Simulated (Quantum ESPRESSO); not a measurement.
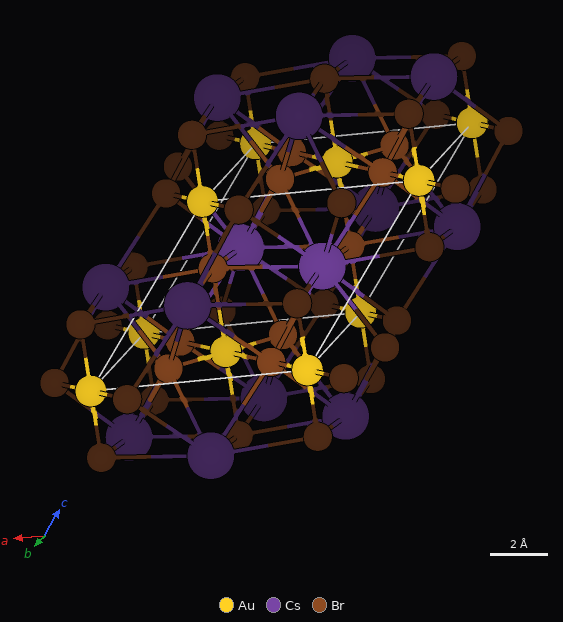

*The structure as given in the input (ball-and-stick view of the cell of the calculation, seen at an oblique angle; neighbours outside the cell are drawn fainter). An atom can appear more than once, as a periodic image.*

# Run report: CsAuBr3, band-structure run (part 1 of 2)

CsAuBr3 (10 atoms in the cell), computed with Kohn-Sham DFT of a periodic cell, PBEsol, GBRV 1.5 PBEsol, no spin polarisation (Quantum ESPRESSO 7.5).

The structure derives from an entry of the Crystallography Open Database.

### The input
```
&CONTROL
  calculation = 'scf'
  prefix = 'pwscf'
  outdir = './tmp'
  pseudo_dir = './pseudo'
  tprnfor = .true.
  tstress = .true.
  disk_io = 'low'
/
&SYSTEM
  ibrav = 0
  celldm(1) = 8
  nat = 10
  ntyp = 3
  ecutwfc = 45
  ecutrho = 360
  nbnd = 54
  occupations = 'smearing'
  smearing = 'fd'
  degauss = 0.00367493
/
&ELECTRONS
  conv_thr = 2d-09
  electron_maxstep = 120
  mixing_beta = 0.5
/
ATOMIC_SPECIES
Au   196.9666 au_pbesol_v1.uspp.F.UPF
Cs   132.9055 cs_pbesol_v1.uspp.F.UPF
Br    79.9040 br_pbesol_v1.4.uspp.F.UPF
CELL_PARAMETERS alat
 -0.9164226841373   0.9164226841373   1.3355521277910
  0.9164226841373  -0.9164226841373   1.3355521277910
  0.9164226841373   0.9164226841373  -1.3355521277910
ATOMIC_POSITIONS crystal
Au     0.5000000000    0.5000000000    0.0000000000
Au     0.0000000000    0.0000000000    0.0000000000
Cs     0.2500000000    0.7500000000    0.5000000000
Cs     0.7500000000    0.2500000000    0.5000000000
Br     0.2878000000    0.2878000000    0.0000000000
Br     0.7122000000    0.7122000000    0.0000000000
Br     0.7780000000    0.2220000000    0.0000000000
Br     0.7780000000    0.7780000000    0.5560000000
Br     0.2220000000    0.7780000000    0.0000000000
Br     0.2220000000    0.2220000000    0.4440000000
K_POINTS automatic
5 5 5 0 0 0
```

### File bands_first_try.in
```
&CONTROL
  calculation = 'bands'
  prefix = 'pwscf'
  outdir = './tmp'
  pseudo_dir = './pseudo'
  disk_io = 'low'
  verbosity = 'high'
/
&SYSTEM
  ibrav = 0
  celldm(1) = 8
  nat = 10
  ntyp = 3
  ecutwfc = 45
  ecutrho = 360
  nbnd = 54
  occupations = 'smearing'
  smearing = 'fd'
  degauss = 0.00367493
/
&ELECTRONS
  conv_thr = 1d-08
  electron_maxstep = 120
  mixing_beta = 0.5
  diago_full_acc = .true.
  startingwfc = 'random'
/
ATOMIC_SPECIES
Au   196.9666 au_pbesol_v1.uspp.F.UPF
Cs   132.9055 cs_pbesol_v1.uspp.F.UPF
Br    79.9040 br_pbesol_v1.4.uspp.F.UPF
CELL_PARAMETERS alat
 -0.9164226841373   0.9164226841373   1.3355521277910
  0.9164226841373  -0.9164226841373   1.3355521277910
  0.9164226841373   0.9164226841373  -1.3355521277910
ATOMIC_POSITIONS crystal
Au     0.5000000000    0.5000000000    0.0000000000
Au     0.0000000000    0.0000000000    0.0000000000
Cs     0.2500000000    0.7500000000    0.5000000000
Cs     0.7500000000    0.2500000000    0.5000000000
Br     0.2878000000    0.2878000000    0.0000000000
Br     0.7122000000    0.7122000000    0.0000000000
Br     0.7780000000    0.2220000000    0.0000000000
Br     0.7780000000    0.7780000000    0.5560000000
Br     0.2220000000    0.7780000000    0.0000000000
Br     0.2220000000    0.2220000000    0.4440000000
K_POINTS crystal
60
 0.0000000000  0.0000000000  0.0000000000 1
 0.0000000000  0.0000000000  0.0714285714 1
 0.0000000000  0.0000000000  0.1428571429 1
 0.0000000000  0.0000000000  0.2142857143 1
 0.0000000000  0.0000000000  0.2857142857 1
 0.0000000000  0.0000000000  0.3571428571 1
 0.0000000000  0.0000000000  0.4285714286 1
 0.0000000000  0.0000000000  0.5000000000 1
-0.0784727232  0.0784727232  0.5000000000 1
-0.1569454464  0.1569454464  0.5000000000 1
-0.2354181695  0.2354181695  0.5000000000 1
-0.3015636271  0.3015636271  0.4338545424 1
-0.3677090848  0.3677090848  0.3677090848 1
-0.3217454492  0.3217454492  0.3217454492 1
-0.2757818136  0.2757818136  0.2757818136 1
-0.2298181780  0.2298181780  0.2298181780 1
-0.1838545424  0.1838545424  0.1838545424 1
-0.1378909068  0.1378909068  0.1378909068 1
-0.0919272712  0.0919272712  0.0919272712 1
-0.0459636356  0.0459636356  0.0459636356 1
 0.0000000000  0.0000000000  0.0000000000 1
 0.0625000000  0.0625000000 -0.0625000000 1
 0.1250000000  0.1250000000 -0.1250000000 1
 0.1875000000  0.1875000000 -0.1875000000 1
 0.2500000000  0.2500000000 -0.2500000000 1
 0.3125000000  0.3125000000 -0.3125000000 1
 0.3750000000  0.3750000000 -0.3750000000 1
 0.4375000000  0.4375000000 -0.4375000000 1
 0.5000000000  0.5000000000 -0.5000000000 1
 0.4559030283  0.5440969717 -0.4559030283 1
 0.4118060565  0.5881939435 -0.4118060565 1
 0.3677090848  0.6322909152 -0.3677090848 1
 0.2941672678  0.6058327322 -0.2941672678 1
 0.2206254509  0.5793745491 -0.2206254509 1
 0.1470836339  0.5529163661 -0.1470836339 1
 0.0735418170  0.5264581830 -0.0735418170 1
 0.0000000000  0.5000000000  0.0000000000 1
 0.0416666667  0.4583333333  0.0416666667 1
 0.0833333333  0.4166666667  0.0833333333 1
 0.1250000000  0.3750000000  0.1250000000 1
 0.1666666667  0.3333333333  0.1666666667 1
 0.2083333333  0.2916666667  0.2083333333 1
 0.2500000000  0.2500000000  0.2500000000 1
 0.2916666667  0.2916666667  0.1690969717 1
 0.3333333333  0.3333333333  0.0881939435 1
 0.3750000000  0.3750000000  0.0072909152 1
 0.4166666667  0.4166666667 -0.0736121130 1
 0.4583333333  0.4583333333 -0.1545151413 1
 0.5000000000  0.5000000000 -0.2354181695 1
 0.5000000000  0.5000000000 -0.2883345356 1
 0.5000000000  0.5000000000 -0.3412509017 1
 0.5000000000  0.5000000000 -0.3941672678 1
 0.5000000000  0.5000000000 -0.4470836339 1
 0.5000000000  0.5000000000 -0.5000000000 1
 0.0000000000  0.0000000000  0.5000000000 1
 0.0500000000  0.0500000000  0.4500000000 1
 0.1000000000  0.1000000000  0.4000000000 1
 0.1500000000  0.1500000000  0.3500000000 1
 0.2000000000  0.2000000000  0.3000000000 1
 0.2500000000  0.2500000000  0.2500000000 1
```

### File bands.in
```
&CONTROL
  calculation = 'bands'
  prefix = 'pwscf'
  outdir = './tmp'
  pseudo_dir = './pseudo'
  disk_io = 'low'
  verbosity = 'high'
/
&SYSTEM
  ibrav = 0
  celldm(1) = 8
  nat = 10
  ntyp = 3
  ecutwfc = 45
  ecutrho = 360
  nbnd = 54
  occupations = 'smearing'
  smearing = 'fd'
  degauss = 0.00367493
/
&ELECTRONS
  conv_thr = 1d-08
  electron_maxstep = 120
  mixing_beta = 0.5
  diago_full_acc = .true.
/
ATOMIC_SPECIES
Au   196.9666 au_pbesol_v1.uspp.F.UPF
Cs   132.9055 cs_pbesol_v1.uspp.F.UPF
Br    79.9040 br_pbesol_v1.4.uspp.F.UPF
CELL_PARAMETERS alat
 -0.9164226841373   0.9164226841373   1.3355521277910
  0.9164226841373  -0.9164226841373   1.3355521277910
  0.9164226841373   0.9164226841373  -1.3355521277910
ATOMIC_POSITIONS crystal
Au     0.5000000000    0.5000000000    0.0000000000
Au     0.0000000000    0.0000000000    0.0000000000
Cs     0.2500000000    0.7500000000    0.5000000000
Cs     0.7500000000    0.2500000000    0.5000000000
Br     0.2878000000    0.2878000000    0.0000000000
Br     0.7122000000    0.7122000000    0.0000000000
Br     0.7780000000    0.2220000000    0.0000000000
Br     0.7780000000    0.7780000000    0.5560000000
Br     0.2220000000    0.7780000000    0.0000000000
Br     0.2220000000    0.2220000000    0.4440000000
K_POINTS crystal
60
 0.0000000000  0.0000000000  0.0000000000 1
 0.0000000000  0.0000000000  0.0714285714 1
 0.0000000000  0.0000000000  0.1428571429 1
 0.0000000000  0.0000000000  0.2142857143 1
 0.0000000000  0.0000000000  0.2857142857 1
 0.0000000000  0.0000000000  0.3571428571 1
 0.0000000000  0.0000000000  0.4285714286 1
 0.0000000000  0.0000000000  0.5000000000 1
-0.0784727232  0.0784727232  0.5000000000 1
-0.1569454464  0.1569454464  0.5000000000 1
-0.2354181695  0.2354181695  0.5000000000 1
-0.3015636271  0.3015636271  0.4338545424 1
-0.3677090848  0.3677090848  0.3677090848 1
-0.3217454492  0.3217454492  0.3217454492 1
-0.2757818136  0.2757818136  0.2757818136 1
-0.2298181780  0.2298181780  0.2298181780 1
-0.1838545424  0.1838545424  0.1838545424 1
-0.1378909068  0.1378909068  0.1378909068 1
-0.0919272712  0.0919272712  0.0919272712 1
-0.0459636356  0.0459636356  0.0459636356 1
 0.0000000000  0.0000000000  0.0000000000 1
 0.0625000000  0.0625000000 -0.0625000000 1
 0.1250000000  0.1250000000 -0.1250000000 1
 0.1875000000  0.1875000000 -0.1875000000 1
 0.2500000000  0.2500000000 -0.2500000000 1
 0.3125000000  0.3125000000 -0.3125000000 1
 0.3750000000  0.3750000000 -0.3750000000 1
 0.4375000000  0.4375000000 -0.4375000000 1
 0.5000000000  0.5000000000 -0.5000000000 1
 0.4559030283  0.5440969717 -0.4559030283 1
 0.4118060565  0.5881939435 -0.4118060565 1
 0.3677090848  0.6322909152 -0.3677090848 1
 0.2941672678  0.6058327322 -0.2941672678 1
 0.2206254509  0.5793745491 -0.2206254509 1
 0.1470836339  0.5529163661 -0.1470836339 1
 0.0735418170  0.5264581830 -0.0735418170 1
 0.0000000000  0.5000000000  0.0000000000 1
 0.0416666667  0.4583333333  0.0416666667 1
 0.0833333333  0.4166666667  0.0833333333 1
 0.1250000000  0.3750000000  0.1250000000 1
 0.1666666667  0.3333333333  0.1666666667 1
 0.2083333333  0.2916666667  0.2083333333 1
 0.2500000000  0.2500000000  0.2500000000 1
 0.2916666667  0.2916666667  0.1690969717 1
 0.3333333333  0.3333333333  0.0881939435 1
 0.3750000000  0.3750000000  0.0072909152 1
 0.4166666667  0.4166666667 -0.0736121130 1
 0.4583333333  0.4583333333 -0.1545151413 1
 0.5000000000  0.5000000000 -0.2354181695 1
 0.5000000000  0.5000000000 -0.2883345356 1
 0.5000000000  0.5000000000 -0.3412509017 1
 0.5000000000  0.5000000000 -0.3941672678 1
 0.5000000000  0.5000000000 -0.4470836339 1
 0.5000000000  0.5000000000 -0.5000000000 1
 0.0000000000  0.0000000000  0.5000000000 1
 0.0500000000  0.0500000000  0.4500000000 1
 0.1000000000  0.1000000000  0.4000000000 1
 0.1500000000  0.1500000000  0.3500000000 1
 0.2000000000  0.2000000000  0.3000000000 1
 0.2500000000  0.2500000000  0.2500000000 1
```

Launched with:
```bash
OMP_NUM_THREADS=1 mpirun -n 2 pw.x -nk 2 -in pw.in > pw.out
OMP_NUM_THREADS=1 mpirun -n 2 pw.x -nk 2 -in bands_first_try.in > bands_first_try.out
OMP_NUM_THREADS=1 mpirun -n 2 pw.x -nk 2 -in bands.in > bands.out
```

### What the program printed
```
This program is part of the open-source Quantum ESPRESSO suite
     for quantum simulation of materials; please cite
         "P. Giannozzi et al., J. Phys.:Condens. Matter 21 395502 (2009);
         "P. Giannozzi et al., J. Phys.:Condens. Matter 29 465901 (2017);
         "P. Giannozzi et al., J. Chem. Phys. 152 154105 (2020);
          URL
     in publications or presentations arising from this work. More details at

     Message from routine setup:
     using ibrav=0 with symmetry is DISCOURAGED, use correct ibrav instead

     K-points division:     npool     =       2
     Subspace diagonalization in iterative solution of the eigenvalue problem:
     a serial algorithm will be used

     G-vector sticks info
     --------------------
     sticks:   dense  smooth     PW     G-vecs:    dense   smooth      PW
     Sum        6331    3169    875               264917    93665   13661

     Using Slab Decomposition

     bravais-lattice index     =            0
     lattice parameter (alat)  =       8.0000  a.u.
     unit-cell volume          =    2297.1135 (a.u.)^3
     number of atoms/cell      =           10
     number of atomic types    =            3
     number of electrons       =        82.00
     number of Kohn-Sham states=           54
     kinetic-energy cutoff     =      45.0000  Ry
     charge density cutoff     =     360.0000  Ry
     scf convergence threshold =      2.0E-09
     mixing beta               =       0.5000
     number of iterations used =            8  plain     mixing
     Exchange-correlation= SLA  PW   PSX  PSC
                           (   1   4  10   8   0   0   0)

     celldm(1)=   8.000000  celldm(2)=   0.000000  celldm(3)=   0.000000
     celldm(4)=   0.000000  celldm(5)=   0.000000  celldm(6)=   0.000000

     crystal axes: (cart. coord. in units of alat)
               a(1) = (  -0.916423   0.916423   1.335552 )
               a(2) = (   0.916423  -0.916423   1.335552 )
               a(3) = (   0.916423   0.916423  -1.335552 )

     reciprocal axes: (cart. coord. in units 2 pi/alat)
               b(1) = ( -0.000000  0.545600  0.374377 )
               b(2) = (  0.545600 -0.000000  0.374377 )
               b(3) = (  0.545600  0.545600  0.000000 )

     PseudoPot. # 1 for Au read from file:
     au_pbesol_v1.uspp.F.UPF
     Pseudo is Ultrasoft + core correction, Zval = 11.0
     Generated by new atomic code, or converted to UPF format
     Using radial grid of  985 points,  7 beta functions with:
                l(1) =   0
                l(2) =   0
                l(3) =   1
                l(4) =   1
                l(5) =   2
                l(6) =   2
                l(7) =   3
     Q(r) pseudized with  6 coefficients,  rinner =    1.900   1.900   1.900
                                                       1.900   1.900   1.900
                                                       1.900

     PseudoPot. # 2 for Cs read from file:
     cs_pbesol_v1.uspp.F.UPF
     Pseudo is Ultrasoft + core correction, Zval =  9.0
     Generated by new atomic code, or converted to UPF format
     Using radial grid of  905 points,  6 beta functions with:
                l(1) =   0
                l(2) =   0
                l(3) =   1
                l(4) =   1
                l(5) =   2
                l(6) =   2
     Q(r) pseudized with  6 coefficients,  rinner =    1.500   1.500   1.500
                                                       1.500   1.500

     PseudoPot. # 3 for Br read from file:
     br_pbesol_v1.4.uspp.F.UPF
     Pseudo is Ultrasoft + core correction, Zval =  7.0
     Generated by new atomic code, or converted to UPF format
     Using radial grid of  879 points,  6 beta functions with:
                l(1) =   0
                l(2) =   0
                l(3) =   1
                l(4) =   1
                l(5) =   2
                l(6) =   2
     Q(r) pseudized with  8 coefficients,  rinner =    1.200   1.200   1.200
                                                       1.200   1.200

     atomic species   valence    mass     pseudopotential
     Au               11.00   196.96660     Au( 1.00)
     Cs                9.00   132.90550     Cs( 1.00)
     Br                7.00    79.90400     Br( 1.00)

     16 Sym. Ops., with inversion, found

   Cartesian axes

     site n.     atom                  positions (alat units)
         1        Au     tau(   1) = (   0.0000000   0.0000000   1.3355521  )
         2        Au     tau(   2) = (   0.0000000   0.0000000   0.0000000  )
         3        Cs     tau(   3) = (   0.9164227   0.0000000   0.6677761  )
         4        Cs     tau(   4) = (   0.0000000   0.9164227   0.6677761  )
         5        Br     tau(   5) = (  -0.0000000  -0.0000000   0.7687438  )
         6        Br     tau(   6) = (  -0.0000000  -0.0000000   1.9023605  )
         7        Br     tau(   7) = (  -0.5095310   0.5095310   1.3355521  )
         8        Br     tau(   8) = (   0.5095310   0.5095310   1.3355521  )
         9        Br     tau(   9) = (   0.5095310  -0.5095310   1.3355521  )
        10        Br     tau(  10) = (   0.4068917   0.4068917   0.0000000  )

     number of k points=    18  Fermi-Dirac smearing, width (Ry)=  0.0037
                       cart. coord. in units 2pi/alat
        k(    1) = (   0.0000000   0.0000000   0.0000000), wk =   0.0160000
        k(    2) = (   0.1091200   0.1091200   0.0000000), wk =   0.0640000
        k(    3) = (   0.2182399   0.2182399   0.0000000), wk =   0.0640000
        k(    4) = (   0.1091200  -0.0000000   0.0748754), wk =   0.1280000
        k(    5) = (   0.2182399   0.1091200   0.0748754), wk =   0.2560000
        k(    6) = (   0.3273599   0.2182399   0.0748754), wk =   0.1280000
        k(    7) = (   0.2182399  -0.0000000   0.1497508), wk =   0.1280000
        k(    8) = (   0.3273599   0.1091200   0.1497508), wk =   0.2560000
        k(    9) = (   0.1091200  -0.1091200   0.1497508), wk =   0.1280000
        k(   10) = (   0.2182399   0.2182399   0.1497508), wk =   0.1280000
        k(   11) = (   0.0000000   0.0000000   0.1497508), wk =   0.0320000
        k(   12) = (  -0.0000000  -0.1091200   0.2246262), wk =   0.1280000
        k(   13) = (  -0.0000000   0.3273599  -0.0748754), wk =   0.1280000
        k(   14) = (  -0.4364798  -0.1091200  -0.0748754), wk =   0.1280000
        k(   15) = (   0.0000000   0.2182399   0.0000000), wk =   0.0640000
        k(   16) = (   0.1091200   0.3273599   0.0000000), wk =   0.1280000
        k(   17) = (  -0.0000000  -0.0000000   0.2995016), wk =   0.0320000
        k(   18) = (  -0.0000000   0.4364798   0.0000000), wk =   0.0640000

     Dense  grid:   264917 G-vectors     FFT dimensions: (  90,  90,  90)

     Smooth grid:    93665 G-vectors     FFT dimensions: (  64,  64,  64)

     Check: negative core charge=   -0.000002

     Initial potential from superposition of free atoms

     starting charge      81.9242, renormalised to      82.0000
     Starting wfcs are   68 randomized atomic wfcs

     Self-consistent Calculation

     iteration #  1     ecut=    45.00 Ry     beta= 0.50
     Davidson diagonalization with overlap
     ethr =  1.00E-02,  avg # of iterations =  3.2

     Threshold (ethr) on eigenvalues was too large:
     Diagonalizing with lowered threshold

     Davidson diagonalization with overlap
     ethr =  7.71E-04,  avg # of iterations =  4.2

     total energy              =    -598.69981621 Ry
     estimated scf accuracy    <       0.69028656 Ry

     iteration #  2     ecut=    45.00 Ry     beta= 0.50
     Davidson diagonalization with overlap
     ethr =  8.42E-04,  avg # of iterations =  3.6

     total energy              =    -598.91864126 Ry
     estimated scf accuracy    <       0.40925052 Ry

     iteration #  3     ecut=    45.00 Ry     beta= 0.50
     Davidson diagonalization with overlap
     ethr =  4.99E-04,  avg # of iterations =  2.8

     total energy              =    -598.99015311 Ry
     estimated scf accuracy    <       0.02419517 Ry

     iteration #  4     ecut=    45.00 Ry     beta= 0.50
     Davidson diagonalization with overlap
     c_bands:  2 eigenvalues not converged
     c_bands:  1 eigenvalues not converged
     c_bands:  2 eigenvalues not converged
     c_bands:  1 eigenvalues not converged
     c_bands:  1 eigenvalues not converged
     ethr =  2.95E-05,  avg # of iterations = 17.8

     total energy              =    -599.00313953 Ry
     estimated scf accuracy    <       0.00347305 Ry

     iteration #  5     ecut=    45.00 Ry     beta= 0.50
     Davidson diagonalization with overlap
     c_bands:  2 eigenvalues not converged
     c_bands:  1 eigenvalues not converged
     c_bands:  2 eigenvalues not converged
     ethr =  4.24E-06,  avg # of iterations = 14.6
```

The PBEsol band structure behind this (10 atoms in its input) took 31 min of wall time on 2 MPI ranks of Intel Xeon Platinum 8259CL (Skylake/Cascade Lake). The host was shared with other jobs.
